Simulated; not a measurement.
# Heat carried by phonons in Ac2O3 (P-3m1)

How well does the lattice of Ac2O3 conduct heat?

Calculated with an electronic-structure code; DFT LDA, scalar-relativistic, plane waves, PAW.

The database entry behind the starting cell is an old determination (1949), so it need not match the best structure at ambient conditions.

### 1. The structure

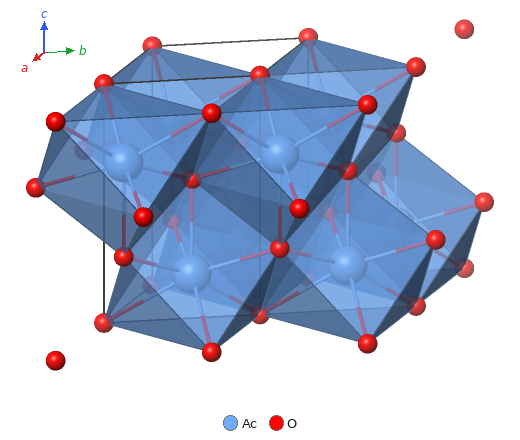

The cell as given, slightly off an axis (actinium blue, oxygen red). 2×2×1 cells are drawn. Bonds to atoms that aren't drawn are left out. Some periodic images of atoms are drawn too.

### 2. A first coarse run

A cheap single point shows whether the cell is a metal or an insulator and how far it is from rest; that sets the k-mesh and the occupations of what follows.

File input.yaml:

```yaml
crystal:
  lattice:
    - [4.08, 0.0, 0.0]
    - [-2.04, 3.5333836474, 0.0]
    - [0.0, 0.0, 6.3]
  atoms:
    - { symbol: Ac, position: [0.3333333333, 0.6666666667, 0.235] }
    - { symbol: Ac, position: [0.6666666667, 0.3333333333, 0.765] }
    - { symbol: O, position: [0.0, 0.0, 0.0] }
    - { symbol: O, position: [0.3333333333, 0.6666666667, 0.63] }
    - { symbol: O, position: [0.6666666667, 0.3333333333, 0.37] }
kpoints:
  mp_grid: { grid: [6, 6, 4] }
hamiltonian:
  xc: lda
scf:
  occupations: { method: gaussian, width: 0.1 }
output:
  forces: true
  stress: true
  eigenvalues: true
```

Command:

```bash
dft run input.yaml --threads 18 --pin off --max-ram 92160MiB --backend cuda --events-out ev --progress --plain --runs-dir out
```

Numbers of over 12 decimals in the logs are rounded to 6 here.

The log of the run:

```text
Engine: dft, aarch64-unknown-linux-gnu
Pseudopotentials: kind: paw
Pseudopotential: Ac, paw, valence charge 21, recommended cutoff 590 eV (normal), Ac.paw
Pseudopotential: O, paw, valence charge 6, recommended cutoff 420 eV (normal), O.paw
Functional definition: SPW92
  exchange = slater_x
  correlation = pw_c
device memory: the entry about to start is reckoned to put 2.1 GiB on a device that reports 182.5 GiB free
GPU FFT provider: cuFFT
GPU libraries: cuBLAS 13.8.1, cuFFT 12.4.0, cuSOLVER 12.3.2
GPU matrix products: emulated (plane waves: as basis.precision tells), large ones in fixed point in workspaces of 1.00 GiB
Crystal: 5 atoms, lattice volume = 90.822 Å³
Basis set: ecut = 590 eV, 2917 PW (Γ)
Bands: 36, of which v1, the nominal top of the filled ones, is band 30 counted from 1 (29 counted from 0)
Symmetry: 12 space group operations
Space group: P-3m1 (ITA 164), of the structure as read, at distance tolerance 4.5e-5 Å
k-points: 24 of 144
Non-local potential: Ac, projectors of the file, l = 0: 3, l = 1: 3, l = 2: 3, l = 3: 3
Non-local potential: O, projectors of the file, l = 0: 2, l = 1: 2, l = 2: 1
PAW form: soft (Blöchl's): semilocal exchange-correlation on the pseudo side does not see the compensation charge
PAW frozen core: Ac, regenerated for the run's functional, and the local potential with it (the file was generated under x = pbe(κ = 0.804, μ = 0.219515), c = pbe(β = 0.066725))
PAW frozen core: O, regenerated for the run's functional, and the local potential with it (the file was generated under x = pbe(κ = 0.804, μ = 0.219515), c = pbe(β = 0.066725))
PAW one-centre angular grid: Ac, 590 points (default); XC on 64 Gauss nodes
PAW one-centre angular grid: O, 110 points (default); XC on 64 Gauss nodes
Initial density: superposition of atomic densities (chi_scale 0.1, normalization cell, long waves kept (reshape's long-wave potential 0.07 eV rms))
Initial wavefunctions: pseudopotential atomic-orbital guess
GPU buffer pool allocated for 96000 grid points (all kernels)
GPU transforms: local potential and band sums: pruned to the plane-wave sphere, on 36×36×50
Functional: x = slater, c = lda
SCF iter   1: F=—  HF=-33029.772965 eV  |F-HF|=—  |Δ(HF+E_count)|=         —  Δρ=9.95e-2  dr2=9.22e0  ethr=3.10e-3  ⟨swp⟩=14.9  Hψ=5478  notcnv=0
preconditioner: auto → Resta (q_TF=auto, 2.546 Å⁻¹)  ε∞=4.6  [insulator: Δε(μ)=2.138 eV  Ē_g=12.333 eV  σ=0.100 eV  W_gap=1.00  n_scr=22 (ndim 8)  ℏωp=23.4 eV  f_vac=0.000  D(μ)=0.00/eV (n_scr^D=0)  ε∞_Penn≈4.6]
SCF iter   2: F=—  HF=-33027.941784 eV  |F-HF|=—  |Δ(HF+E_count)|=    1.83e0  Δρ=4.15e-2  dr2=1.84e0  ethr=3.10e-3  ⟨swp⟩=4.9  Hψ=2070  notcnv=0  defer=24
SCF iter   3: F=—  HF=-33027.573773 eV  |F-HF|=—  |Δ(HF+E_count)|=   3.68e-1  Δρ=1.85e-2  dr2=4.87e-1  ethr=3.06e-3  ⟨swp⟩=2.5  Hψ=1201  notcnv=0  defer=24
SCF iter   4: F=—  HF=-33027.416337 eV  |F-HF|=—  |Δ(HF+E_count)|=   1.57e-1  Δρ=6.07e-3  dr2=5.19e-2  ethr=8.12e-4  ⟨swp⟩=4.2  Hψ=1706  notcnv=0  defer=24
SCF iter   5: F=—  HF=-33027.408491 eV  |F-HF|=—  |Δ(HF+E_count)|=   7.85e-3  Δρ=4.62e-3  dr2=1.90e-2  ethr=8.65e-5  ⟨swp⟩=2.3  Hψ=1575  notcnv=0  defer=24
SCF iter   6: F=—  HF=-33027.405606 eV  |F-HF|=—  |Δ(HF+E_count)|=   2.89e-3  Δρ=1.06e-3  dr2=9.40e-4  ethr=3.17e-5  ⟨swp⟩=2.0  Hψ=1225  notcnv=0
automatic band count: iteration 6 solves 35 bands in place of 36: the levels show a gap, and the empty bands left out lie too high to hold charge; the band table lists the bands solved (type scf.n_extra_bands for more)
SCF iter   7: F=—  HF=-33027.405906 eV  |F-HF|=—  |Δ(HF+E_count)|=   3.01e-4  Δρ=2.06e-4  dr2=4.83e-5  ethr=1.57e-6  ⟨swp⟩=2.0  Hψ=1006  notcnv=0
SCF iter   8: F=—  HF=-33027.406081 eV  |F-HF|=—  |Δ(HF+E_count)|=   1.75e-4  Δρ=5.50e-5  dr2=2.78e-6  ethr=8.04e-8  ⟨swp⟩=2.1  Hψ=1283  notcnv=0
SCF iter   9: F=—  HF=-33027.406082 eV  |F-HF|=—  |Δ(HF+E_count)|=   9.10e-7  Δρ=1.30e-5  dr2=1.20e-7  ethr=4.63e-9  ⟨swp⟩=2.8  Hψ=1635  notcnv=0
SCF iter  10: F=-33027.406082 eV  HF=-33027.406082 eV  |F-HF|=7.28e-10  |Δ(HF+E_count)|=   3.25e-9  Δρ=1.86e-6  dr2=2.78e-9  ethr=1.67e-10  ⟨swp⟩=10.0  Hψ=4686  notcnv=0
SCF 1 converged in 10 iterations: F = -33027.406082 eV  dr2 = 2.78e-9
  greatest PAW one-centre occupation: 0.994 electrons in one spin orbital (limit 2), on the Ac atom at site 0 (counted from 0), in its partial waves of l = 2
SCF converged after 10 iterations
Free energy (F): -33027.406082 eV
Harris-Foulkes:  -33027.406082 eV  (|F-HF|=7.28e-10)
Internal energy: -33027.406082 eV  (E = F + TS)
E sigma→0 (E₀):  -33027.406082 eV
Fermi energy:    13.436658 eV
--- Per-component energies (eV) ---
  E_band       = -1107.285344
  E_kinetic    = 1320.122346
  E_local      = -7005.854893  (includes V_loc(G=0)·N_el)
  E_nonlocal   = 1427.750312
  E_hartree    = 2437.142140
  E_xc         = -1447.991965
  E_vxc        = -735.123947  (∫ρ·V_xc dr)
  E_paw        = -23035.077099  (= ΣΔE_a)
  E_vpaw       = -988.465728  (= ΣTr[D̂ρ^β])
  E_aug_tail   = 0.002052  (compensation charges beyond the density's cutoff)
  E_ewald      = -6724.508933
  E_core_change = 1.009959  (= ΣΔE_core)
  E_smearing   = -0.000000  (= −TS)
  E_closure    = -0.000000  (closes the sum)
  Σ components = -33027.406082   (vs F -33027.406082, Δ=0.00e0)
--- Forces (eV/Å), atoms counted from 1 ---
  atom   1  Ac     0.00000000    -0.00000000     1.83240919
  atom   2  Ac     0.00000000     0.00000000    -1.83240919
  atom   3  O      0.00000000     0.00000000     0.00000000
  atom   4  O     -0.00000000    -0.00000000     0.91837238
  atom   5  O      0.00000000     0.00000000    -0.91837238
  max |Σ_I F_I| component: 3.70e-17 eV/Å
--- Stress (GPa, compression-positive) ---
       -6.574833       0.000000       0.000000
       -0.000000      -6.574833       0.000000
        0.000000       0.000000      -7.639194
  P = ⅓ Tr σ = -6.9296 GPa (-69.296 kbar)
--- Band table (eV; the first three rows and the last of 24) ---
  k-point 0: bands = [... 26 lower, 9.8099, 11.0154, 11.0154, 11.4617, 15.1867, 16.2447, 16.2447, 17.0583, ... 1 higher]
  k-point 1: bands = [... 26 lower, 10.1086, 11.0030, 11.0030, 11.0179, 15.8238, 16.3723, 16.3723, 17.0330, ... 1 higher]
  k-point 2: bands = [... 26 lower, 10.3896, 10.4872, 10.9978, 10.9978, 16.5116, 16.5116, 16.7522, 17.1291, ... 1 higher]
  k-point 23: bands = [... 26 lower, 10.9913, 11.1484, 11.1484, 11.6345, 16.4540, 16.7323, 17.0694, 17.0694, ... 1 higher]
```

Wall time 2.5 s (1 × NVIDIA GB200 with 18 threads of Arm Neoverse V2, shared host); peak memory 1.2 GiB.

Numbers from this step:

| Quantity | Value |
| --- | --- |
| pressure | -6.930 GPa |
| gap on the k-mesh | 3.253 eV |
| volume per atom | 18.16 Å³/atom |

Force by atom:

| atom | x (eV/Å) | y (eV/Å) | z (eV/Å) | size |
| --- | --- | --- | --- | --- |
| Ac1 | 0.00 | 0.00 | 1.83 | 1.83 |
| Ac2 | 0.00 | 0.00 | -1.83 | 1.83 |
| O3 | 0.00 | 0.00 | 0.00 | 0.00 |
| O4 | 0.00 | 0.00 | 0.92 | 0.92 |
| O5 | 0.00 | 0.00 | -0.92 | 0.92 |

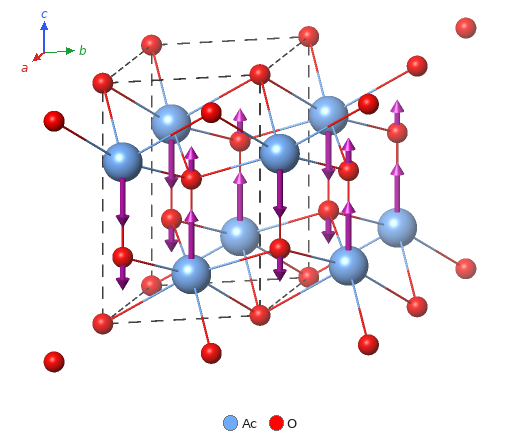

Force as arrows, the longest 1.83 eV/Å. Bonds to atoms that aren't drawn are left out. 2×2×1 cells are drawn. Some periodic images of atoms are drawn too.

The start is under -6.9 GPa at this level and looks like an insulator or semiconductor on this mesh.

### 3. Relaxing at the given volume, occupations Gaussian, smearing width 0.1 eV

The volume is kept at the value of the database entry, while shape and atoms relax.

input.yaml: that of step 2 with these lines changed.

```diff
@@ -21 +21,6 @@
   eigenvalues: true
+relax:
+  adjacent_minimum: "off"
+  f_tol: 0.05
+  max_steps: 80
+  cell: { stress_tol: 0.5, fix: [volume] }
```

The log of the run:

```text
[...]
Crystal: 5 atoms, lattice volume = 90.822 Å³
Basis set: ecut = 590 eV, 2917 PW (Γ)
Bands: 36, of which v1, the nominal top of the filled ones, is band 30 counted from 1 (29 counted from 0)
Symmetry: 12 space group operations
[...]
k-points: 24 of 144
[...]
SCF iter   1: F=—  HF=-33029.772964 eV  |F-HF|=—  |Δ(HF+E_count)|=         —  Δρ=9.95e-2  dr2=9.22e0  ethr=3.10e-3  ⟨swp⟩=14.9  Hψ=5481  notcnv=0
[...]
SCF iter   2: F=—  HF=-33027.941783 eV  |F-HF|=—  |Δ(HF+E_count)|=    1.83e0  Δρ=4.15e-2  dr2=1.84e0  ethr=3.10e-3  ⟨swp⟩=4.9  Hψ=2069  notcnv=0  defer=24
[...]
SCF iter  10: F=-33027.406082 eV  HF=-33027.406082 eV  |F-HF|=7.20e-10  |Δ(HF+E_count)|=   3.26e-9  Δρ=1.86e-6  dr2=2.77e-9  ethr=1.67e-10  ⟨swp⟩=17.0  Hψ=5279  notcnv=0
SCF 1 converged in 10 iterations: F = -33027.406082 eV  dr2 = 2.77e-9
[...]
relax step   1: F+E_penalty+E_count = -33027.40608190 eV  Δ(F+E_penalty+E_count) = +0.000e0 eV  max|allowed force component| = 1.832e0 eV/Å  Δτ_max = 0.0000 Å  P = -6.930 GPa  Ω = 90.822 Å³  fix = [volume]  reactions: volume -6.930 GPa  (10 SCF iters, dr2 threshold 1.00e-7 eV, accepted)
[...]
Basis set: ecut = 590 eV, 2935 PW (Γ)
[...]
iter 1 solved again at ethr=2.44e-3 eV; its pass at ethr=3.10e-3 eV (dr2=1.47e0 eV) is discarded
[...]
SCF iter   2: F=—  HF=-33027.351467 eV  |F-HF|=—  |Δ(HF+E_count)|=   3.24e-1  Δρ=1.59e-2  dr2=2.18e-1  ethr=2.44e-3  ⟨swp⟩=3.8  Hψ=1445  notcnv=0
[...]
SCF iter   8: F=-33027.283574 eV  HF=-33027.283574 eV  |F-HF|=1.94e-8  |Δ(HF+E_count)|=   1.10e-6  Δρ=1.15e-5  dr2=1.43e-7  ethr=8.33e-10  ⟨swp⟩=14.0  Hψ=5477  notcnv=0
SCF 2 converged in 8 iterations: F = -33027.283574 eV  dr2 = 1.43e-7
[...]
relax step   2: F+E_penalty+E_count = -33027.28357385 eV  Δ(F+E_penalty+E_count) = +1.225e-1 eV  max|allowed force component| = 2.726e0 eV/Å  Δτ_max = 0.1912 Å  P = -0.485 GPa  Ω = 90.822 Å³  energy of the carried Pulay correction = -9.218e-19 eV  fix = [volume]  (8 SCF iters, dr2 threshold 5.00e-7 eV, rejected (line search))
[...]
relax step   3: F+E_penalty+E_count = -33027.60900501 eV  Δ(F+E_penalty+E_count) = -2.029e-1 eV  max|allowed force component| = 9.826e-2 eV/Å  Δτ_max = 0.0755 Å  P = -4.940 GPa  Ω = 90.822 Å³  energy of the carried Pulay correction = -2.766e-18 eV  fix = [volume]  reactions: volume -4.940 GPa  (9 SCF iters, accepted)
[...]
relax step   4: F+E_penalty+E_count = -33027.61292346 eV  Δ(F+E_penalty+E_count) = -3.918e-3 eV  max|allowed force component| = 9.907e-2 eV/Å  Δτ_max = 0.0053 Å  P = -4.725 GPa  Ω = 90.822 Å³  energy of the carried Pulay correction = -9.218e-19 eV  fix = [volume]  reactions: volume -4.725 GPa  (6 SCF iters, dr2 threshold 5.00e-7 eV, accepted)
[...]
relax step   5: F+E_penalty+E_count = -33027.61613056 eV  Δ(F+E_penalty+E_count) = -3.207e-3 eV  max|allowed force component| = 6.611e-2 eV/Å  Δτ_max = 0.0017 Å  P = -4.510 GPa  Ω = 90.822 Å³  fix = [volume]  reactions: volume -4.510 GPa  (6 SCF iters, dr2 threshold 5.00e-7 eV, accepted)
[...]
relax step   6: F+E_penalty+E_count = -33027.61701353 eV  Δ(F+E_penalty+E_count) = -8.830e-4 eV  max|allowed force component| = 4.659e-3 eV/Å  Δτ_max = 0.0107 Å  P = -4.589 GPa  Ω = 90.822 Å³  energy of the carried Pulay correction = +1.844e-18 eV  fix = [volume]  reactions: volume -4.589 GPa  (6 SCF iters, dr2 threshold 2.73e-7 eV, accepted)
[...]
SCF 7 converged in 4 iterations: F = -33027.617014 eV  dr2 = 3.61e-10
relax step   7: F+E_penalty+E_count = -33027.61701406 eV  Δ(F+E_penalty+E_count) = -5.375e-7 eV  max|allowed force component| = 4.836e-3 eV/Å  Δτ_max = 0.0000 Å  P = -4.589 GPa  Ω = 90.822 Å³  fix = [volume]  reactions: volume -4.589 GPa  stress off target by 9.74e-3 GPa on what of the cell is left free  SCF on the basis re-selected at this cell (its energy is not comparable with the rows above)  (4 SCF iters)
basis re-selected at this cell: Δ(F+E_penalty+E_count) = -5.375e-7 eV, ΔP = +0.000 GPa vs the last step (what re-selecting the basis moved, of the pressure what is left beyond the Pulay correction that the steps carried, after the strain that the cell walked since its last selection, with what the two solves' SCF thresholds leave and, on support functions, any second-order correction that the steps lacked; it is no m [...]
SCF converged after 4 iterations
Free energy (F): -33027.617014 eV
[...]
Internal energy: -33027.617014 eV  (E = F + TS)
E sigma→0 (E₀):  -33027.617014 eV
Fermi energy:    13.304118 eV
[...]
--- Forces (eV/Å), atoms counted from 1 ---
  atom   1  Ac     0.00000000    -0.00000000    -0.00483558
  atom   2  Ac     0.00000000     0.00000000     0.00483558
  atom   3  O      0.00000000     0.00000000     0.00000000
  atom   4  O     -0.00000000    -0.00000000    -0.00332087
  atom   5  O      0.00000000     0.00000000     0.00332087
  max |Σ_I F_I| component: 9.25e-18 eV/Å
--- Stress (GPa, compression-positive) ---
       -4.593425       0.000000       0.000000
        0.000000      -4.593425      -0.000000
        0.000000      -0.000000      -4.578813
  P = ⅓ Tr σ = -4.5886 GPa (-45.886 kbar)
--- Band table (eV; the first three rows and the last of 24) ---
  k-point 0: bands = [... 26 lower, 9.7099, 11.1126, 11.1126, 11.3373, 15.0013, 16.6596, 16.6596, 16.8860, ... 2 higher]
  k-point 1: bands = [... 26 lower, 10.1035, 10.9568, 11.1777, 11.1777, 15.5892, 16.8247, 16.8247, 17.0711, ... 2 higher]
  k-point 2: bands = [... 26 lower, 10.2605, 10.5726, 11.2482, 11.2482, 16.4243, 17.0230, 17.0230, 17.0884, ... 2 higher]
  k-point 23: bands = [... 26 lower, 11.2595, 11.3469, 11.3469, 11.3903, 15.8866, 16.9774, 17.4594, 17.4594, ... 2 higher]
--- Relaxed structure (6 steps of the walk, 5 accepted, 1 SCFs on fresh bases) ---
  F+E_penalty+E_count = -33027.61701406 eV   max|allowed force component| = 4.836e-3 eV/Å   (the final SCF, on the basis selected at the relaxed cell)
  cell:  # Å, volume = 90.8221 Å³
    - [4.072950, 0.0, 0.0]
    - [-2.036475, 3.527278, 0]
    - [0.0, 0, 6.321829]
  atoms:
    - { symbol: Ac, position: [0.333333, 0.666667, 0.246970] }
    - { symbol: Ac, position: [0.666667, 0.333333, 0.753030] }
    - { symbol: O, position: [0, 0, 0] }
    - { symbol: O, position: [0.333333, 0.666667, 0.642637] }
    - { symbol: O, position: [0.666667, 0.333333, 0.357363] }
```

Run time: 6.1 s. Hardware: 1 × NVIDIA GB200 with 18 threads; peak memory 1.2 GiB; 12 s of CPU time.

The steps of the relaxation:

| step | energy less that of the first step (eV) | largest force component (eV/Å) | pressure (GPa) | volume (Å³) |
| --- | --- | --- | --- | --- |
| 1 | 0.0000 | 1.8324 | -6.93 | 90.82 |
| 2 | 0.1225 | 2.7257 | -0.48 | 90.82 |
| 3 | -0.2029 | 0.0983 | -4.94 | 90.82 |
| 4 | -0.2068 | 0.0991 | -4.72 | 90.82 |
| 5 | -0.2100 | 0.0661 | -4.51 | 90.82 |
| 6 | -0.2109 | 0.0047 | -4.59 | 90.82 |
| 7* | -0.2109 | 0.0048 | -4.59 | 90.82 |

Relaxation steps marked * repeat the geometry before them on a plane-wave basis chosen anew for their cell, so energy and pressure can jump there. Relaxation step 2 was tried and not accepted.

The run keeps the 12 symmetry operations that it works with, so distortions that break them were not tested.

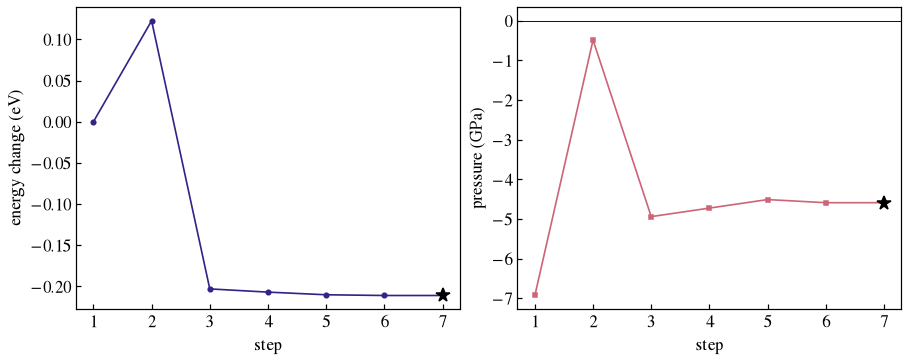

Energy and pressure along the relaxation. Stars mark steps on a basis chosen anew.

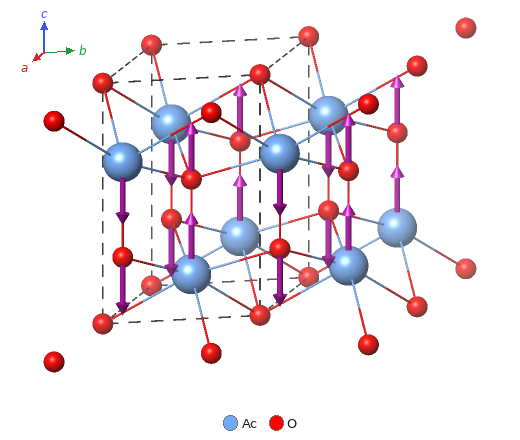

Displacements in the relaxation, exaggerated, measured against the changing cell; the longest in the cell stands for 0.08 Å. Bonds to atoms that aren't drawn are left out. 2×2×1 cells are drawn. Some periodic images of atoms are drawn too.

| conventional cell, symmetrised | before | after | change |
| --- | --- | --- | --- |
| a (Å) | 4.080 | 4.073 | -0.2 % |
| b (Å) | 4.080 | 4.073 | -0.2 % |
| c (Å) | 6.300 | 6.322 | +0.3 % |
| volume (Å³/atom) | 18.16 | 18.16 | -0.0 % |

The atoms that moved most (Å, as changes of fractional coordinates times the final cell):

| atom | dx | dy | dz | length |
| --- | --- | --- | --- | --- |
| O4 | 0.000 | 0.000 | 0.080 | 0.080 |
| O5 | 0.000 | 0.000 | -0.080 | 0.080 |
| Ac1 | 0.000 | 0.000 | 0.076 | 0.076 |
| Ac2 | 0.000 | 0.000 | -0.076 | 0.076 |

This step gave:

```
pressure          : -4.589 GPa
gap on the k-mesh : 3.401 eV
```

The static pressure at this volume is -4.6 GPa, so this functional's own equilibrium cell is smaller.

### 4. Relaxing at the given volume, occupations Gaussian, smearing width 0.02 eV

The volume is kept at the value of the database entry, while shape and atoms relax.

File input.yaml:

```yaml
crystal:
  lattice:
    - [4.0729498195, 0.0, 0.0]
    - [-2.0364749098, 3.527278012, 0.0]
    - [0.0, 0.0, 6.3218291806]
  atoms:
    - { symbol: Ac, position: [0.3333333333, 0.6666666667, 0.246970132] }
    - { symbol: Ac, position: [0.6666666667, 0.3333333333, 0.753029868] }
    - { symbol: O, position: [0.0, 0.0, 0.0] }
    - { symbol: O, position: [0.3333333333, 0.6666666667, 0.6426366873] }
    - { symbol: O, position: [0.6666666667, 0.3333333333, 0.3573633127] }
kpoints:
  mp_grid: { grid: [6, 6, 4] }
hamiltonian:
  xc: lda
scf:
  occupations: { method: gaussian, width: 0.02 }
output:
  forces: true
  stress: true
  eigenvalues: true
relax:
  adjacent_minimum: "off"
  f_tol: 0.005
  max_steps: 80
  cell: { stress_tol: 0.05, fix: [volume] }
```

The log of the run:

```text
[...]
GPU FFT provider: cuFFT
GPU libraries: cuBLAS 13.8.1, cuFFT 12.4.0, cuSOLVER 12.3.2
[...]
Crystal: 5 atoms, lattice volume = 90.822 Å³
Basis set: ecut = 590 eV, 2917 PW (Γ)
Bands: 36, of which v1, the nominal top of the filled ones, is band 30 counted from 1 (29 counted from 0)
Symmetry: 12 space group operations
[...]
k-points: 24 of 144
[...]
cell:  # Å, volume = 90.8221 Å³
    - [4.072950, 2.8867678249611027e-11, 0.0]
    - [-2.036475, 3.527278, 0.0]
    - [0.0, 0.0, 6.3218291806]
  atoms:
    - { symbol: Ac, position: [0.333333, 0.666667, 0.246970] }
    - { symbol: Ac, position: [0.666667, 0.333333, 0.753030] }
    - { symbol: O, position: [0.0, 0.0, 0.0] }
    - { symbol: O, position: [0.333333, 0.666667, 0.6426366873] }
    - { symbol: O, position: [0.666667, 0.333333, 0.357363] }
[key lines of the parts left out:]
SCF converged after 5 iterations
Free energy (F): -33027.617014 eV
Fermi energy:    13.300991 eV
P = ⅓ Tr σ = -4.5885 GPa (-45.885 kbar)
```

Run time: 2.5 s. Hardware: 1 × NVIDIA GB200 with 18 threads; peak memory 1.2 GiB; 4.4 s of CPU time.

Little changed from the start: no atom moved by 0.005 Å and no cell edge by 0.1 %.

The static pressure at this volume is -4.6 GPa, so this functional's own equilibrium cell is smaller.

### 5. Relaxing at the given volume, occupations fixed

The volume is kept at the value of the database entry, while shape and atoms relax.

input.yaml: that of step 4 with these lines changed.

```diff
@@ -16,3 +16,3 @@
 scf:
-  occupations: { method: gaussian, width: 0.02 }
+  occupations: { method: fixed }
 output:
@@ -23,4 +23,4 @@
   adjacent_minimum: "off"
-  f_tol: 0.005
-  max_steps: 80
-  cell: { stress_tol: 0.05, fix: [volume] }
+  f_tol: 0.001
+  max_steps: 60
+  cell: { stress_tol: 0.01, fix: [volume] }
```

The log of the run:

```text
[...]
Crystal: 5 atoms, lattice volume = 90.822 Å³
Basis set: ecut = 590 eV, 2917 PW (Γ)
Bands: 36, of which v1, the nominal top of the filled ones, is band 30 counted from 1 (29 counted from 0)
Symmetry: 12 space group operations
[...]
k-points: 24 of 144
[...]
cell:  # Å, volume = 90.8221 Å³
    - [4.072737, 2.8866171583408343e-11, 0]
    - [-2.036369, 3.527094, 0]
    - [0, 0, 6.322489]
  atoms:
    - { symbol: Ac, position: [0.333333, 0.666667, 0.246947] }
    - { symbol: Ac, position: [0.666667, 0.333333, 0.753053] }
    - { symbol: O, position: [0, 0, 0] }
    - { symbol: O, position: [0.333333, 0.666667, 0.642574] }
    - { symbol: O, position: [0.666667, 0.333333, 0.357426] }
[key lines of the parts left out:]
SCF converged after 4 iterations
Free energy (F): -33027.617017 eV
Fermi energy:    11.601407 eV
P = ⅓ Tr σ = -4.5915 GPa (-45.915 kbar)
```

The job ended after 3.7 s (1 × NVIDIA GB200 with 18 threads; peak memory 1.2 GiB; 6.7 s of CPU time).

Little changed from the start: no atom moved by 0.005 Å and no cell edge by 0.1 %.

The static pressure at this volume is -4.6 GPa, so this functional's own equilibrium cell is smaller.

[end of part 1 of 3]

[Logs are printed without paths, hosts, clocks, repeated set-up lines and the standing remarks that a program may print on its own settings, such as how far it seeks lower states.]

[Hosts, paths, dates, database ids (printed as entryN), source tags and the programs' standing remarks are cut or masked in the printed files.]

[A step with changed settings may run another functional than the one named; its input shows which.]
